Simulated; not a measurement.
**V_Li in LiF (Fm-3m): charge-transition levels and formation energies**

Wanted: the transition levels of a vacancy in LiF (Fm-3m), from a cell of 64 host atoms with 1 Li taken out.

Method: place-levels on PBEsol runs: charge-transition levels and formation energies with image-charge correction and potential alignment at the atomic sites; PAW set soft_1.

### 1. Starting point

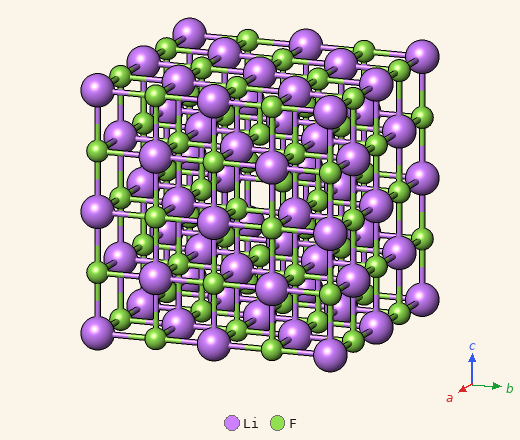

The starting structure, seen slightly off an axis (lithium purple, fluorine green). Some periodic images of atoms are drawn too.

The cell holds 63 atoms: 31 Li and 32 F. Its edges and angles: a = 8.013 Å, b = 8.013 Å, c = 8.013 Å, α = 90.0°, β = 90.0°, γ = 90.0°. It derives from LiF (space group Fm-3m). Nearest the centre at fractional (0.500, 0.500, 0.500): F31 at 2.00 Å, F62 at 2.00 Å, F61 at 2.00 Å, F60 at 2.00 Å, F53 at 2.00 Å, F46 at 2.00 Å, Li19 at 2.83 Å, Li12 at 2.83 Å.

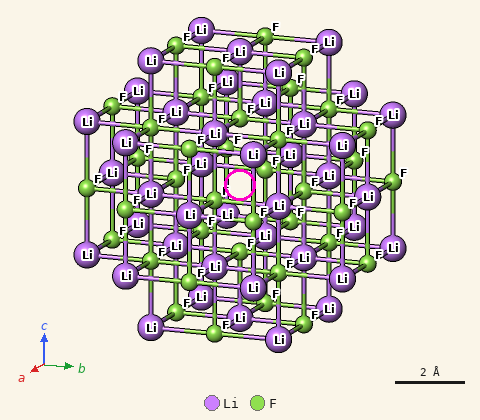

The atoms within 5 Å of the centre. A ring marks the centre wherever it is empty.

Coordinates:

```xyz
63
Lattice="8.0132 0.0000 0.0000 0.0000 8.0132 0.0000 0.0000 0.0000 8.0132" Properties=species:S:1:pos:R:3 pbc="T T T"
Li    0.0000    0.0000    0.0000
Li    0.0000    2.0033    2.0033
Li    2.0033    0.0000    2.0033
Li    2.0033    2.0033    0.0000
F     0.0000    0.0000    2.0033
F     0.0000    2.0033    0.0000
F     2.0033    0.0000    0.0000
F     2.0033    2.0033    2.0033
Li    0.0000    0.0000    4.0066
Li    0.0000    2.0033    6.0099
Li    2.0033    0.0000    6.0099
Li    2.0033    2.0033    4.0066
F     0.0000    0.0000    6.0099
F     0.0000    2.0033    4.0066
F     2.0033    0.0000    4.0066
F     2.0033    2.0033    6.0099
Li    0.0000    4.0066    0.0000
Li    0.0000    6.0099    2.0033
Li    2.0033    4.0066    2.0033
Li    2.0033    6.0099    0.0000
F     0.0000    4.0066    2.0033
F     0.0000    6.0099    0.0000
F     2.0033    4.0066    0.0000
F     2.0033    6.0099    2.0033
Li    0.0000    4.0066    4.0066
Li    0.0000    6.0099    6.0099
Li    2.0033    4.0066    6.0099
Li    2.0033    6.0099    4.0066
F     0.0000    4.0066    6.0099
F     0.0000    6.0099    4.0066
F     2.0033    4.0066    4.0066
F     2.0033    6.0099    6.0099
Li    4.0066    0.0000    0.0000
Li    4.0066    2.0033    2.0033
Li    6.0099    0.0000    2.0033
Li    6.0099    2.0033    0.0000
F     4.0066    0.0000    2.0033
F     4.0066    2.0033    0.0000
F     6.0099    0.0000    0.0000
F     6.0099    2.0033    2.0033
Li    4.0066    0.0000    4.0066
Li    4.0066    2.0033    6.0099
Li    6.0099    0.0000    6.0099
Li    6.0099    2.0033    4.0066
F     4.0066    0.0000    6.0099
F     4.0066    2.0033    4.0066
F     6.0099    0.0000    4.0066
F     6.0099    2.0033    6.0099
Li    4.0066    4.0066    0.0000
Li    4.0066    6.0099    2.0033
Li    6.0099    4.0066    2.0033
Li    6.0099    6.0099    0.0000
F     4.0066    4.0066    2.0033
F     4.0066    6.0099    0.0000
F     6.0099    4.0066    0.0000
F     6.0099    6.0099    2.0033
Li    4.0066    6.0099    6.0099
Li    6.0099    4.0066    6.0099
Li    6.0099    6.0099    4.0066
F     4.0066    4.0066    6.0099
F     4.0066    6.0099    4.0066
F     6.0099    4.0066    4.0066
F     6.0099    6.0099    6.0099
```

The host's dielectric constants go in as inputs: 2.09 for the electrons alone, 9.46 with the ions, from a response run on this crystal (DFPT, PBEsol) at that run's own cell.

The cell's shortest repeat is 8.0 Å.

### 2. What was run first

A transition level is the Fermi level at which two charge states cost the same, so each charge needs its own total energy, at its own relaxed structure.

Each atom starts 0.05 Å or so off its site in a random direction: a symmetric start keeps its symmetry, and would miss off-centre moves and Jahn–Teller distortions. Forces are taken at one point at (¼, ¼, ¼). The cell holds 1 electron more than the neutral one, with a uniform background that keeps it neutral on the whole.

The sampling was tested on the host first: at the k-points planned (1x1x1 shifted 0.25 0.25 0.25) its energy lies 0.000 eV an atom from the dense-mesh value, under the bound of 0.02 eV set for this test; that bounds the host's error, not the defect's.

One of the inputs; charge, spin and start change from state to state.

Input file qm1.relax/input.yaml:

```yaml
crystal:
  lattice:
    - [4.0065877, 0.0, 0.0]
    - [0.0, 4.0065877, 0.0]
    - [0.0, 0.0, 4.0065877]
  atoms:
    - { symbol: Li, position: [0.0, 0.0, 0.0] }
    - { symbol: Li, position: [0.0, 0.5, 0.5] }
    - { symbol: Li, position: [0.5, 0.0, 0.5] }
    - { symbol: Li, position: [0.5, 0.5, 0.0] }
    - { symbol: F, position: [0.0, 0.0, 0.5] }
    - { symbol: F, position: [0.0, 0.5, 0.0] }
    - { symbol: F, position: [0.5, 0.0, 0.0] }
    - { symbol: F, position: [0.5, 0.5, 0.5] }
  supercell: [2, 2, 2]
  defects: [{ vacancy: 56 }]
total_charge: -1
basis:
  ecutwfc: 420
  xc_grid: 2
hamiltonian:
  xc: pbesol
  pseudopotentials: { kind: paw, paw: { folder: soft_1 }, xc_functional: pbe }
kpoints:
  mp_grid: { grid: [1, 1, 1], shift: [0.25, 0.25, 0.25] }
scf:
  occupations: { method: fixed }
  max_iter: 60
output:
  forces: true
  charged_corrections: { epsilon: 2.09, static_epsilon: 9.46 }
relax:
  f_tol: 0.02
  max_steps: 80
  random_displacement: { amplitude: 0.05, seed: 3710 }
checkpoint:
  write: "../qm1.relax.run"
  compress: false
  write_wavefunctions: true
  write_every: 100000
```

Launch:

```console
dft run input.yaml --threads 4 --pin off --max-ram 7536MiB --backend cpu --events-out ev --progress --plain --runs-dir out
```

Defect states can disperse in a cell of this size, so the energy is taken again at a 2×2×2 shifted mesh, on the relaxed structure.

The run of this state that the levels use, under PBEsol:

Input file qm1.point/input.yaml:

```yaml
crystal:
  checkpoint: "../qm1.relax.run"
  host: checkpoint
total_charge: -1
basis:
  ecutwfc: 420
  xc_grid: 2
hamiltonian:
  xc: pbesol
  pseudopotentials: { kind: paw, paw: { folder: soft_1 }, xc_functional: pbe }
kpoints:
  mp_grid: { grid: [2, 2, 2], shift: [0.5, 0.5, 0.5] }
scf:
  occupations: { method: fermi_dirac, width: 0.01 }
  max_iter: 60
output:
  forces: true
  eigenvalues: true
  charged_corrections:
    epsilon: 2.09
    static_epsilon: 9.46
    defect_position: [0.5, 0.5, 0.5]
  eigenstates: { localisation: true }
  populations: true
  band_densities: [{ bands: [v1, v1] }, { bands: [c1, c1] }]
  write_density: true
  write_potential: true
  volumetric_format: npy
checkpoint:
  read: "../qm1.relax.run"
  write: "../qm1.point.run"
  compress: false
  write_wavefunctions: false
  write_every: 100000
```

Relaxations under PBEsol at one point at (¼, ¼, ¼); times on 4 threads of Arm Neoverse V1, shared host:

| charge | moment (μB) | occupations | outcome | steps | largest displacement against the far atoms (Å) | time |
| --- | --- | --- | --- | --- | --- | --- |
| −1 | 0 | fixed | converged | 4 | 0.11 | 21 s |
| 0 | 1 | fixed | not converged | 2 | - | 93 s |
| 0 | 1 | fermi-dirac | converged | 4 | 0.10 | 83 s |
| +1 | 0 | fixed | not converged | - | - | 20 s |
| +1 | 0 | fermi-dirac | converged | 4 | 0.10 | 31 s |
| +1 | 2 | fixed | converged | 7 | 0.09 | 3.4 min |

Single points under PBEsol at a 2×2×2 shifted mesh; times on 4 threads of Arm Neoverse V1, shared host:

| charge | moment (μB) | occupations | outcome | time |
| --- | --- | --- | --- | --- |
| −1 | 0 | fermi-dirac | converged | 33 s |
| 0 | 1 | fermi-dirac | converged | 90 s |
| +1 | 0 | fermi-dirac | converged | 36 s |
| +1 | 2 | fermi-dirac | converged | 1.8 min |

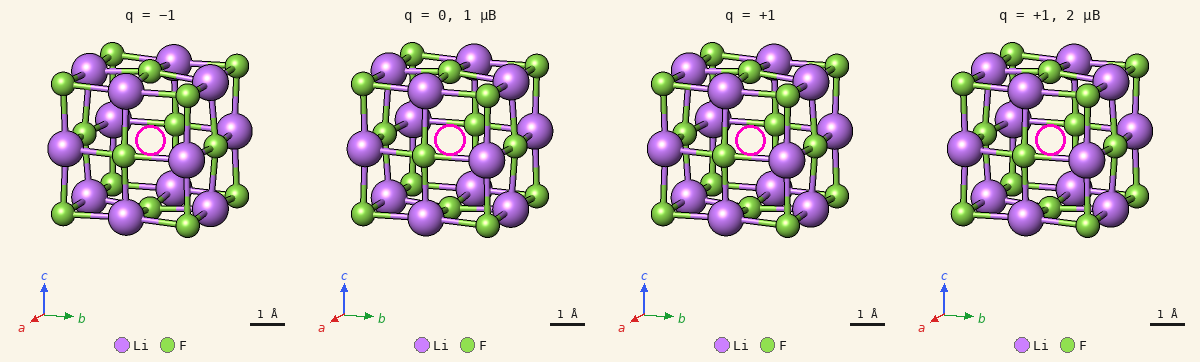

The structures near the centre after relaxation with PBEsol, by charge. A ring marks the centre wherever it is empty.

Distances (Å) from the ideal centre to the nearest atoms after relaxation with PBEsol:

| charge | moment (μB) | 1. | 2. | 3. | 4. | 5. | 6. |
| --- | --- | --- | --- | --- | --- | --- | --- |
| −1 | 0 | F 2.11 | F 2.11 | F 2.11 | F 2.12 | F 2.12 | F 2.12 |
| 0 | 1 | F 2.10 | F 2.10 | F 2.10 | F 2.10 | F 2.10 | F 2.10 |
| +1 | 0 | F 2.10 | F 2.10 | F 2.10 | F 2.10 | F 2.10 | F 2.10 |
| +1 | 2 | F 2.09 | F 2.09 | F 2.09 | F 2.10 | F 2.10 | F 2.10 |

### 3. place-levels, PBEsol

A charged cell interacts with its images and the background, and its potential has another zero than the host's. place-levels removes the first by a point-charge model, screened by the static dielectric constant since the ions have relaxed around the charge, and the second by comparing potentials at atoms far from the defect.

The host is a run of the defect-free crystal in the same cutoffs, grids and k-points, so that basis and sampling errors cancel in part in the differences. The host is run in a cell of 8 atoms on a matching mesh. Its band edges are searched through the zone by a band path, so the gap is smaller than, or equal to, that on the mesh. Chemical potentials are energies per atom of Li (bcc), run with the same functional and cutoff.

Input file levels.point.yaml:

```yaml
host:
  run: host.point.run
states: [qm1.point.run, q0_M1.point.run, qp1.point.run, qp1_M2.point.run]
geometry_from:
  qm1.point.run: qm1.relax.run
  q0_M1.point.run: q0_M1.relax_smeared.run
  qp1.point.run: qp1.relax_smeared.run
  qp1_M2.point.run: qp1_M2.relax.run
chemical_potentials:
  Li:
    energy: -202.997011
    dataset: <sha256 of the dataset>
epsilon: 2.09
static_epsilon: 9.46
vertical:
  - { from: qm1.point.run, to: qm1.point_neutral.run }
  - { from: qp1.point.run, to: qp1.point_neutral.run }
  - { from: qp1_M2.point.run, to: qp1_M2.point_neutral.run }
```

Launch:

```console
dft place-levels levels.point.yaml -- --threads 4 --pin off --max-ram 7536MiB
```

Numbers of over 12 decimals in the logs are rounded to 6 here.

Log:

```text
[... repeated set-up lines and file paths are left out, and long positions are rounded to six places ...]
(+1/0) 0.000 eV above the valence edge (-0.154 eV without the band-filling correction), 9.058 eV under the conduction edge
(0/-1) 0.262 eV above the valence edge, 8.796 eV under the conduction edge
formation energy of charge +1: +6.810 eV with the Fermi level at the valence edge
formation energy of charge 0: +6.810 eV with the Fermi level at the valence edge
formation energy of charge -1: +7.072 eV with the Fermi level at the valence edge
vertical -1 to 0: no energy, since no alignment is typed
  the change from vertical[0].from (qm1.point.run) to vertical[0].to (qm1.point_neutral.run): by its potential at epsilon 2.09 it stands at 0.499 0.499 0.501, with an rms radius of about 4.5 Å (2.6 2.6 2.6 Å across the planes of the cell's vectors); [...]
vertical +1 to 0: no energy, since no alignment is typed
  the change from vertical[1].from (qp1.point.run) to vertical[1].to (qp1.point_neutral.run): by its potential at epsilon 2.09 it is spread over the cell along a vector, with an rms radius of about 6.7 Å (3.9 3.9 3.9 Å across the planes of the cell's [...]
vertical +1 to 0: no energy, since no alignment is typed
  the change from vertical[2].from (qp1_M2.point.run) to vertical[2].to (qp1_M2.point_neutral.run): by its potential at epsilon 2.09 it stands at 0.500 0.499 0.500, with an rms radius of about 5.4 Å (3.1 3.1 3.1 Å across the planes of the cell's vectors); [...]
  edges by pbesol, gap 9.058 eV; the host is sampled to repeats of 22.66 Å
  the defect's cells are sampled to repeats of 22.66 Å, like sampling
  charge +1: -32000.9988 eV with its correction of -0.046 eV, at epsilon 9.46, aligned at sites: -0.3158 eV, mean over 37 atomic sites at or beyond 4.01 Å from the defect at [0.5000, 0.5000, 0.5000], with +0.000000 for the charge's moments and without [...]
  states[3] (qp1_M2.point.run): levels filled in part (TS 0.023 eV): its energy is of no whole electron's
  charge 0: +0.000 eV for its dipole among its images, +0.000 omitted
  states[1] (q0_M1.point.run): levels filled in part (TS 0.022 eV): its energy is of no whole electron's
  charge -1: -31998.8979 eV with its correction of +0.367 eV, at epsilon 9.46, aligned at sites: -0.0974 eV, mean over 37 atomic sites at or beyond 4.01 Å from the defect at [0.5000, 0.5000, 0.5000], with +0.000000 for the charge's moments and without [...]
  charge +1: states[2] (qp1.point.run) stands 0.039 eV higher, with a moment of 0.00 μB against 2.00
  states[2] (qp1.point.run): levels filled in part (TS 0.038 eV): its energy is of no whole electron's
  of states[3] (qp1_M2.point.run): it parts from the run at its places by a charge that spreads by about 3.1 Å along one vector (1.4 Å or more is wide), by its potential at epsilon 2.09, taken for that of held ions (one typed too small widens it), where the [...]
  of states[0] (qm1.point.run): it parts from the run at its places by a charge that spreads by about 2.6 Å along one vector (1.4 Å or more is wide), by its potential at epsilon 2.09, taken for that of held ions (one typed too small widens it), where the cell [...]
  of states[2] (qp1.point.run): it parts from the run at its places by a charge that spreads by about 3.9 Å along one vector (1.4 Å or more is wide), by its potential at epsilon 2.09, taken for that of held ions (one typed too small widens it), where the cell [...]
  of vertical[0].from (qm1.point.run): it parts from the run at its places by a charge that spreads by about 2.6 Å along one vector (1.4 Å or more is wide), by its potential at epsilon 2.09, taken for that of held ions (one typed too small widens it), where [...]
  vertical[0].to (qm1.point_neutral.run): levels filled in part (TS 0.021 eV): its energy is of no whole electron's
  vertical[1].from (qp1.point.run): levels filled in part (TS 0.038 eV): its energy is of no whole electron's
  of vertical[1].from (qp1.point.run): it parts from the run at its places by a charge that spreads by about 3.9 Å along one vector (1.4 Å or more is wide), by its potential at epsilon 2.09, taken for that of held ions (one typed too small widens it), where [...]
  vertical[1].to (qp1.point_neutral.run): levels filled in part (TS 0.022 eV): its energy is of no whole electron's
  vertical[2].from (qp1_M2.point.run): levels filled in part (TS 0.023 eV): its energy is of no whole electron's
  of vertical[2].from (qp1_M2.point.run): it parts from the run at its places by a charge that spreads by about 3.1 Å along one vector (1.4 Å or more is wide), by its potential at epsilon 2.09, taken for that of held ions (one typed too small widens it), [...]
  vertical[2].to (qp1_M2.point_neutral.run): levels filled in part (TS 0.021 eV): its energy is of no whole electron's
```

It took 0.48 s on 4 threads of Arm Neoverse V1, shared host.

Levels between the charges placed, in eV above the valence top:

|  | gap (eV) | (+1/0) | (0/−1) |
| --- | --- | --- | --- |
| PBEsol | 9.06 | 0.00 | 0.26 |

Corrections by state:

| charge | moment (μB) | image terms and alignment (eV) | band filling (eV) | ε used | over the lowest of its charge, as the program ranks them, band filling apart (eV) |
| --- | --- | --- | --- | --- | --- |
| +1 | 2.0 | -0.046 | -0.154 | 9.46 | 0.000 |
| 0 | 1.0 | 0.000 | - | - | 0.000 |
| −1 | 0.0 | 0.367 | - | 9.46 | 0.000 |
| +1 | 0.0 | -0.057 | - | 9.46 | 0.039 |

The charged structures listed were also run neutral, and place-levels reads from each pair, by the potential or the spins, how wide the charge is by which they differ; that can be the carrier of either run.

| charge | rms radius (Å) | spread where it is widest against the cell (Å) | wide from (Å) | reading |
| --- | --- | --- | --- | --- |
| +1 | 5.4 | 3.14 | 1.39 | wide |
| −1 | 4.5 | 2.61 | 1.39 | wide |

The neutral runs of these pairs need not share the spin of the lowest neutral state, and very wide values only mean spread over the cell.

From the program's caveats on the states, each cut to its opening words:

- charge +1 (2 μB): it parts from the run at its places by a charge that spreads by about 3.1 Å along one vector (1.4 Å or more is wide), by its potential at epsilon 2.09, taken [...]
- charge +1 (2 μB): a band-filling correction moves a carrier to the host's band edge, which changes its energy by -0.154 eV
- charge −1: it parts from the run at its places by a charge that spreads by about 2.6 Å along one vector (1.4 Å or more is wide), by its potential at epsilon 2.09, taken [...]
- charge +1: it parts from the run at its places by a charge that spreads by about 3.9 Å along one vector (1.4 Å or more is wide), by its potential at epsilon 2.09, taken [...]

The host's formation energy from the elements is -2.957 eV per atom; it sets how far the chemical potentials can move.

Limit set by the element alone; other compounds of these elements are not counted. Chemical potentials from the elements' reference states: F 0.00 eV, Li -5.91 eV. Formation energy by charge state (F-rich; gap 9.06 eV):

| charge | at valence top (eV) | at conduction bottom (eV) | correction included (eV) |
| --- | --- | --- | --- |
| +1 | 0.90 | 9.95 | -0.20 |
| 0 | 0.90 | 0.90 | 0.00 |
| −1 | 1.16 | -7.90 | 0.37 |

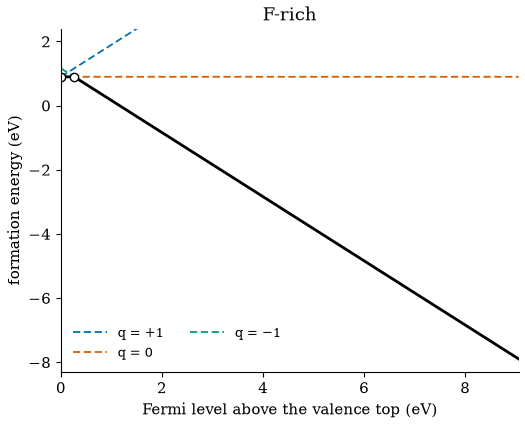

Formation energy against Fermi level; the thick line follows the lowest charge state and circles mark the transition levels.

Limit set by the element alone; other compounds of these elements are not counted. Chemical potentials from the elements' reference states: Li 0.00 eV, F -5.91 eV. Formation energy by charge state (Li-rich; gap 9.06 eV):

| charge | at valence top (eV) | at conduction bottom (eV) | correction included (eV) |
| --- | --- | --- | --- |
| +1 | 6.81 | 15.87 | -0.20 |
| 0 | 6.81 | 6.81 | 0.00 |
| −1 | 7.07 | -1.99 | 0.37 |

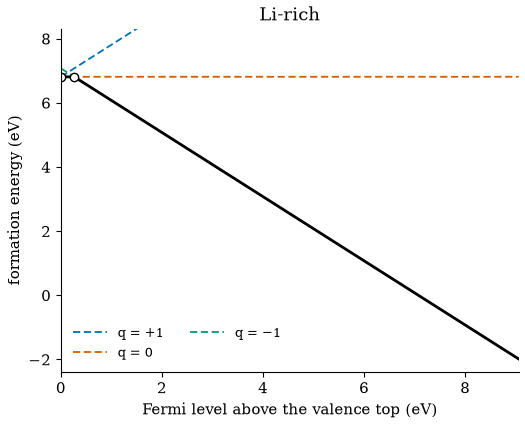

Formation energy against Fermi level; the thick line follows the lowest charge state and circles mark the transition levels.

Charge transition levels, in eV, zero at the valence-band top of the host:

|  | conduction bottom | valence top |
| --- | --- | --- |
| V_Li | 9.06 | 0.00 |

|  | level | energy (eV) |
| --- | --- | --- |
| V_Li | (+1/0) | 0.00 |
| V_Li | (0/−1) | 0.26 |

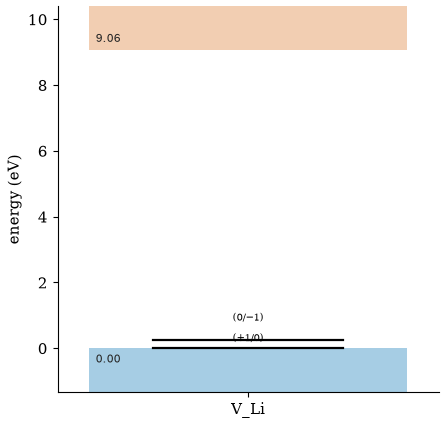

Charge transition levels. Shaded: valence and conduction bands.

### 4. Results

```yaml
gap_of_the_host: 9.06 eV (PBEsol)
level_plus_1_over_0: 0.00 eV above the valence top (-0.15 eV above the valence top without the band-filling term)
level_0_minus_1: 0.26 eV above the valence top
lowest_of_the_charges_placed_just_above_the_valence_top_0p02_ev: 0
lowest_of_the_charges_placed_just_below_the_conduction_bottom_0p02_ev: −1
lowest_formation_energy_at_mid_gap_of_the_charges_run_f_rich: -3.37 eV
lowest_formation_energy_at_mid_gap_of_the_charges_run_li_rich: 2.54 eV
```

What this shows: Of the charges placed (−1, 0 and +1), the lowest changes at 0.26 eV (0/−1) above the valence top, in a gap of 9.06 eV. (0/−1) lies nearer to a band edge than the share of the finite-size correction in it (0.37 eV), and that correction holds for a localised charge alone. Charges below −1 were not placed, so these runs say nothing of levels that involve them. States placed: +1 at 2 μB and 0 μB; 0 at 1 μB; −1 at 0 μB. Other spin states or structures, where not listed, weren't placed. The program finds carriers beyond a band edge of the host and adds a band-filling term at charge +1 (-0.15 eV); steps to such a charge show no bound level, and a defect level inside a band would be read the same way. What this leaves open: the images are only 8.0 Å apart; PBEsol makes the gap too small and tends to spread out bound carriers; where a gas molecule sets a chemical potential or the host's formation energy, its binding is uncorrected.

[Logs are printed without paths, hosts, clocks, repeated set-up lines and the standing remarks that a program may print on its own settings, such as how far it seeks lower states.]

[Hosts, paths, dates, database ids (printed as entryN), source tags and the programs' standing remarks are cut or masked in the printed files.]

[Where a table of states has a column of steps, it counts the stored structures, which are thinned; the runs took as many ionic steps or more.]

[A defect's name tells the site on which it was built; relaxed atoms can leave that site.]

[For some hosts the program warned that the k-mesh of the response run may be too coarse for force constants and the static dielectric constant; such warnings are not shown here.]
